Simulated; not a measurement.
InSe: phonon calculation (part 1 of 2)

System: InSe (R3m, 4 atoms in the cell).
Method: DFT, LDA, PAW with the program's default frozen-core files, scalar-relativistic; harmonic phonons by finite displacements, no spin polarisation.

The structure derives from an entry of the Crystallography Open Database. It belongs to a series of runs on one base structure; here: zone-centre phonons by PAW under 2 GPa.

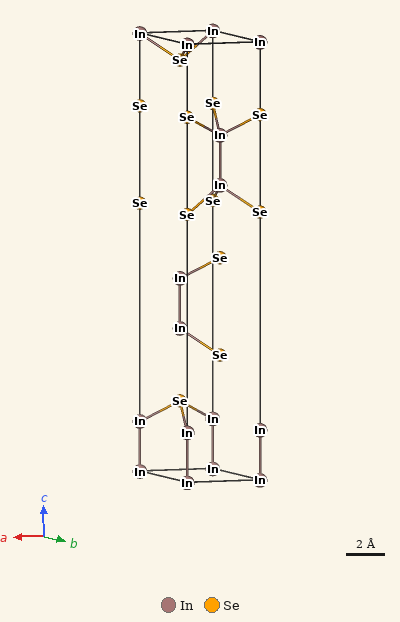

Fig. 1: The structure (ball-and-stick view of the cell 3 times as large as that of the calculation, set on its symmetry axes, seen at an oblique angle). An atom can appear more than once, as a periodic image.

**Input**
```yaml
crystal:
  lattice:
    - [1.96112750006, 1.13225749007, 7.90968599261]
    - [-1.96112750006, 1.13225749007, 7.90968599261]
    - [0.0, -2.26451498015, 7.90968599261]
  atoms:
    - { symbol: In, position: [0.001441318479, 0.001441318479, 0.001441318479] }
    - { symbol: In, position: [0.887127018862, 0.887127018862, 0.887127018862] }
    - { symbol: Se, position: [0.388849164723, 0.388849164723, 0.388849164723] }
    - { symbol: Se, position: [0.166582497936, 0.166582497936, 0.166582497936] }
kpoints:
  mp_grid: { grid: [10, 10, 10] }
scf:
  occupations: { method: fixed }
hamiltonian:
  xc: lda
  pseudopotentials: { kind: paw }
phonons:
  supercell: [1, 1, 1]
```

Machine: 1 thread of AMD EPYC (Zen 3), 32 GiB of memory available, shared host.

Launch command:
```bash
dft run input.yaml --threads 1 --pin off --max-ram 3072MiB --backend cpu --events-out ev --progress --plain --runs-dir out
```

**Output**
```
Engine: dft, x86_64-unknown-linux-gnu
Pseudopotentials: kind: paw
Pseudopotential: In, paw, valence charge 13, recommended cutoff 420 eV (normal), In.paw
Pseudopotential: Se, paw, valence charge 16, recommended cutoff 420 eV (normal), Se.paw
Functional definition: SPW92
  exchange = slater_x
  correlation = pw_c
Crystal: 4 atoms, lattice volume = 105.381 Å³
Basis set: ecut = 420 eV, 2091 PW (Γ)
Bands: 35, of which v1, the nominal top of the filled ones, is band 29 counted from 1 (28 counted from 0)
Symmetry: 6 space group operations
k-points: 116 of 1000 (time reversal used)
Non-local potential: In, projectors of the file, l = 0: 2, l = 1: 2, l = 2: 2, l = 3: 2
Non-local potential: Se, projectors of the file, l = 0: 2, l = 1: 2, l = 2: 3, l = 3: 1
PAW form: soft (Blöchl's): semilocal exchange-correlation on the pseudo side does not see the compensation charge
PAW frozen core: In, regenerated for the run's functional, and the local potential with it (the file was generated under x = pbe(κ = 0.804, μ = 0.2195149727645171), c = pbe(β = 0.06672455060314922))
PAW frozen core: Se, regenerated for the run's functional, and the local potential with it (the file was generated under x = pbe(κ = 0.804, μ = 0.2195149727645171), c = pbe(β = 0.06672455060314922))
PAW one-centre angular grid: In, 590 points (default); XC on 64 Gauss nodes
PAW one-centre angular grid: Se, 590 points (default); XC on 64 Gauss nodes
Initial density: superposition of atomic densities (neutral atoms: chi_scale 0, normalization atom), corrected by the library's trained network
Initial wavefunctions: pseudopotential atomic-orbital guess
Functional: x = slater, c = lda
SCF iter   1: F=—  HF=-21682.735632 eV  |F-HF|=—  |Δ(HF+E_count)|=         —  Δρ=7.10e-3  dr2=5.72e-2  ethr=1.77e-3  ⟨swp⟩=5.0  Hψ=14936  notcnv=0  defer=462
preconditioner: auto → Resta (q_TF=auto, 2.470 Å⁻¹)  ε∞=3.5  [insulator: Δε(μ)=0.290 eV  Ē_g=14.058 eV  n_scr=30 (ndim 8)  ℏωp=22.3 eV  f_vac=0.047  ε∞_Penn≈3.5]
SCF iter   2: F=—  HF=-21682.721202 eV  |F-HF|=—  |Δ(HF+E_count)|=   1.44e-2  Δρ=2.98e-3  dr2=5.16e-3  ethr=9.86e-5  ⟨swp⟩=3.0  Hψ=7397  notcnv=0  defer=464
SCF iter   3: F=—  HF=-21682.719997 eV  |F-HF|=—  |Δ(HF+E_count)|=   1.20e-3  Δρ=9.37e-4  dr2=6.91e-4  ethr=8.90e-6  ⟨swp⟩=2.0  Hψ=6360  notcnv=0  defer=464
SCF iter   4: F=—  HF=-21682.719893 eV  |F-HF|=—  |Δ(HF+E_count)|=   1.04e-4  Δρ=2.50e-4  dr2=5.59e-5  ethr=1.19e-6  ⟨swp⟩=2.5  Hψ=6536  notcnv=0  defer=464
SCF iter   5: F=—  HF=-21682.719888 eV  |F-HF|=—  |Δ(HF+E_count)|=   5.61e-6  Δρ=4.70e-5  dr2=2.42e-6  ethr=9.64e-8  ⟨swp⟩=2.0  Hψ=7288  notcnv=0  defer=138
SCF iter   6: F=—  HF=-21682.719925 eV  |F-HF|=—  |Δ(HF+E_count)|=   3.73e-5  Δρ=1.53e-5  dr2=2.75e-7  ethr=4.16e-9  ⟨swp⟩=2.0  Hψ=7288  notcnv=0  defer=136
SCF iter   7: F=—  HF=-21682.719925 eV  |F-HF|=—  |Δ(HF+E_count)|=   2.35e-8  Δρ=4.16e-6  dr2=2.45e-8  ethr=4.74e-10  ⟨swp⟩=2.0  Hψ=7273  notcnv=0  defer=136
SCF iter   8: F=—  HF=-21682.719925 eV  |F-HF|=—  |Δ(HF+E_count)|=   7.70e-9  Δρ=1.03e-6  dr2=1.45e-9  ethr=4.22e-11  ⟨swp⟩=3.0  Hψ=6412  notcnv=0  defer=136
SCF iter   9: F=—  HF=-21682.719925 eV  |F-HF|=—  |Δ(HF+E_count)|=  2.62e-10  Δρ=3.27e-7  dr2=1.53e-10  ethr=2.50e-12  ⟨swp⟩=2.0  Hψ=7288  notcnv=0  defer=136
SCF iter  10: F=-21682.719925 eV  HF=-21682.719925 eV  |F-HF|=2.18e-11  |Δ(HF+E_count)|=  2.91e-11  Δρ=1.33e-7  dr2=2.58e-11  ethr=1.00e-12  ⟨swp⟩=10.5  Hψ=20978  notcnv=0
SCF 1 converged in 10 iterations: F = -21682.719925 eV  dr2 = 2.58e-11
  greatest PAW one-centre occupation: 1.000 electrons in one spin orbital (limit 2), on the Se atom at site 3 (counted from 0), in its partial waves of l = 2
Symmetry: 2 space group operations
k-points: 282 of 1000 (time reversal used)
Initial density: handed on by an earlier stage of this run
Initial wavefunctions: those handed on with the density
iter 1 solved again at ethr=1.02e-8 eV; its pass at ethr=3.10e-3 eV (dr2=5.91e-6 eV) is discarded
SCF iter   1: F=—  HF=-21682.719865 eV  |F-HF|=—  |Δ(HF+E_count)|=         —  Δρ=1.12e-4  dr2=1.01e-5  ethr=1.02e-8  ⟨swp⟩=3.0  Hψ=42245  notcnv=0  defer=1128
preconditioner: auto → Resta (q_TF=auto, 2.470 Å⁻¹)  ε∞=3.5  [insulator: Δε(μ)=0.308 eV  Ē_g=14.105 eV  n_scr=30 (ndim 8)  ℏωp=22.3 eV  f_vac=0.042  ε∞_Penn≈3.5]
SCF iter   2: F=—  HF=-21682.719863 eV  |F-HF|=—  |Δ(HF+E_count)|=   1.99e-6  Δρ=4.21e-5  dr2=9.85e-7  ethr=1.02e-8  ⟨swp⟩=2.0  Hψ=14907  notcnv=0  defer=495
SCF iter   3: F=—  HF=-21682.719900 eV  |F-HF|=—  |Δ(HF+E_count)|=   3.69e-5  Δρ=1.21e-5  dr2=1.14e-7  ethr=1.70e-9  ⟨swp⟩=2.0  Hψ=12433  notcnv=0  defer=321
SCF iter   4: F=—  HF=-21682.719900 eV  |F-HF|=—  |Δ(HF+E_count)|=   1.45e-8  Δρ=3.40e-6  dr2=1.83e-8  ethr=1.97e-10  ⟨swp⟩=2.0  Hψ=17484  notcnv=0  defer=321
SCF iter   5: F=—  HF=-21682.719900 eV  |F-HF|=—  |Δ(HF+E_count)|=   4.19e-9  Δρ=7.62e-7  dr2=8.96e-10  ethr=3.16e-11  ⟨swp⟩=2.0  Hψ=17727  notcnv=0  defer=321
SCF iter   6: F=—  HF=-21682.719900 eV  |F-HF|=—  |Δ(HF+E_count)|=  8.37e-11  Δρ=3.05e-7  dr2=1.12e-10  ethr=1.54e-12  ⟨swp⟩=2.0  Hψ=17720  notcnv=0  defer=321
SCF iter   7: F=—  HF=-21682.719900 eV  |F-HF|=—  |Δ(HF+E_count)|=  2.55e-11  Δρ=7.73e-8  dr2=7.79e-12  ethr=1.00e-12  ⟨swp⟩=1.0  Hψ=9549  notcnv=0  defer=321
SCF iter   8: F=-21682.719900 eV  HF=-21682.719900 eV  |F-HF|=1.09e-11  |Δ(HF+E_count)|=  3.64e-12  Δρ=1.75e-8  dr2=3.62e-13  ethr=1.00e-12  ⟨swp⟩=5.0  Hψ=40117  notcnv=0
SCF 2 converged in 8 iterations: F = -21682.719900 eV  dr2 = 3.62e-13
iter 1 solved again at ethr=1.00e-12 eV; its pass at ethr=3.10e-3 eV (dr2=5.31e-10 eV) is discarded
SCF iter   1: F=—  HF=-21682.719900 eV  |F-HF|=—  |Δ(HF+E_count)|=         —  Δρ=1.13e-6  dr2=5.74e-10  ethr=1.00e-12  ⟨swp⟩=3.0  Hψ=41846  notcnv=0  defer=321
preconditioner: auto → Resta (q_TF=auto, 2.470 Å⁻¹)  ε∞=3.5  [insulator: Δε(μ)=0.312 eV  Ē_g=14.103 eV  n_scr=30 (ndim 8)  ℏωp=22.3 eV  f_vac=0.042  ε∞_Penn≈3.5]
SCF iter   2: F=—  HF=-21682.719900 eV  |F-HF|=—  |Δ(HF+E_count)|=  2.04e-10  Δρ=5.03e-7  dr2=9.58e-11  ethr=1.00e-12  ⟨swp⟩=2.5  Hψ=17897  notcnv=0  defer=321
SCF iter   3: F=—  HF=-21682.719900 eV  |F-HF|=—  |Δ(HF+E_count)|=  2.18e-11  Δρ=1.41e-7  dr2=1.17e-11  ethr=1.00e-12  ⟨swp⟩=1.0  Hψ=9549  notcnv=0  defer=321
SCF iter   4: F=-21682.719900 eV  HF=-21682.719900 eV  |F-HF|=3.64e-12  |Δ(HF+E_count)|=    0.00e0  Δρ=2.98e-8  dr2=1.43e-12  ethr=1.00e-12  ⟨swp⟩=5.0  Hψ=43192  notcnv=0
SCF 3 converged in 4 iterations: F = -21682.719900 eV  dr2 = 1.43e-12
iter 1 solved again at ethr=2.75e-8 eV; its pass at ethr=3.10e-3 eV (dr2=1.60e-5 eV) is discarded
SCF iter   1: F=—  HF=-21682.719870 eV  |F-HF|=—  |Δ(HF+E_count)|=         —  Δρ=1.21e-4  dr2=1.30e-5  ethr=2.75e-8  ⟨swp⟩=2.0  Hψ=39198  notcnv=0  defer=321
preconditioner: auto → Resta (q_TF=auto, 2.470 Å⁻¹)  ε∞=3.5  [insulator: Δε(μ)=0.309 eV  Ē_g=14.106 eV  n_scr=30 (ndim 8)  ℏωp=22.3 eV  f_vac=0.042  ε∞_Penn≈3.5]
SCF iter   2: F=—  HF=-21682.719864 eV  |F-HF|=—  |Δ(HF+E_count)|=   5.33e-6  Δρ=5.42e-5  dr2=2.24e-6  ethr=2.24e-8  ⟨swp⟩=2.0  Hψ=10916  notcnv=0  defer=321
SCF iter   3: F=—  HF=-21682.719903 eV  |F-HF|=—  |Δ(HF+E_count)|=   3.82e-5  Δρ=1.10e-5  dr2=1.80e-7  ethr=3.87e-9  ⟨swp⟩=2.0  Hψ=17727  notcnv=0  defer=321
SCF iter   4: F=—  HF=-21682.719902 eV  |F-HF|=—  |Δ(HF+E_count)|=   1.55e-8  Δρ=3.95e-6  dr2=2.63e-8  ethr=3.11e-10  ⟨swp⟩=2.0  Hψ=17727  notcnv=0  defer=321
SCF iter   5: F=—  HF=-21682.719902 eV  |F-HF|=—  |Δ(HF+E_count)|=   4.35e-9  Δρ=1.09e-6  dr2=1.43e-9  ethr=4.54e-11  ⟨swp⟩=2.2  Hψ=17291  notcnv=0  defer=321
SCF iter   6: F=—  HF=-21682.719902 eV  |F-HF|=—  |Δ(HF+E_count)|=  2.40e-10  Δρ=3.13e-7  dr2=1.49e-10  ethr=2.46e-12  ⟨swp⟩=2.0  Hψ=17727  notcnv=0  defer=321
SCF iter   7: F=—  HF=-21682.719902 eV  |F-HF|=—  |Δ(HF+E_count)|=  1.09e-11  Δρ=1.02e-7  dr2=1.30e-11  ethr=1.00e-12  ⟨swp⟩=2.0  Hψ=13803  notcnv=0  defer=321
SCF iter   8: F=-21682.719902 eV  HF=-21682.719902 eV  |F-HF|=7.28e-12  |Δ(HF+E_count)|=  3.64e-12  Δρ=3.65e-8  dr2=1.33e-12  ethr=1.00e-12  ⟨swp⟩=5.4  Hψ=43870  notcnv=0
SCF 4 converged in 8 iterations: F = -21682.719902 eV  dr2 = 1.33e-12
iter 1 solved again at ethr=1.00e-12 eV; its pass at ethr=3.10e-3 eV (dr2=3.86e-10 eV) is discarded
SCF iter   1: F=—  HF=-21682.719906 eV  |F-HF|=—  |Δ(HF+E_count)|=         —  Δρ=1.21e-6  dr2=5.94e-10  ethr=1.00e-12  ⟨swp⟩=3.0  Hψ=47289  notcnv=0  defer=321
SCF iter   2: F=—  HF=-21682.719906 eV  |F-HF|=—  |Δ(HF+E_count)|=  1.53e-10  Δρ=6.09e-7  dr2=1.01e-10  ethr=1.00e-12  ⟨swp⟩=2.0  Hψ=17727  notcnv=0  defer=321
SCF iter   3: F=—  HF=-21682.719906 eV  |F-HF|=—  |Δ(HF+E_count)|=  7.28e-12  Δρ=2.17e-7  dr2=1.84e-11  ethr=1.00e-12  ⟨swp⟩=1.0  Hψ=9549  notcnv=0  defer=321
SCF iter   4: F=-21682.719906 eV  HF=-21682.719906 eV  |F-HF|=3.64e-12  |Δ(HF+E_count)|=    0.00e0  Δρ=2.63e-8  dr2=8.35e-13  ethr=1.00e-12  ⟨swp⟩=5.0  Hψ=38757  notcnv=0
SCF 5 converged in 4 iterations: F = -21682.719906 eV  dr2 = 8.35e-13
iter 1 solved again at ethr=2.68e-8 eV; its pass at ethr=3.10e-3 eV (dr2=1.55e-5 eV) is discarded
```

Cost: the LDA phonon run behind this took 9.1 min of wall time on one thread of AMD EPYC 7R43 (Zen 3). The machine was shared with other jobs. The program was a development build.
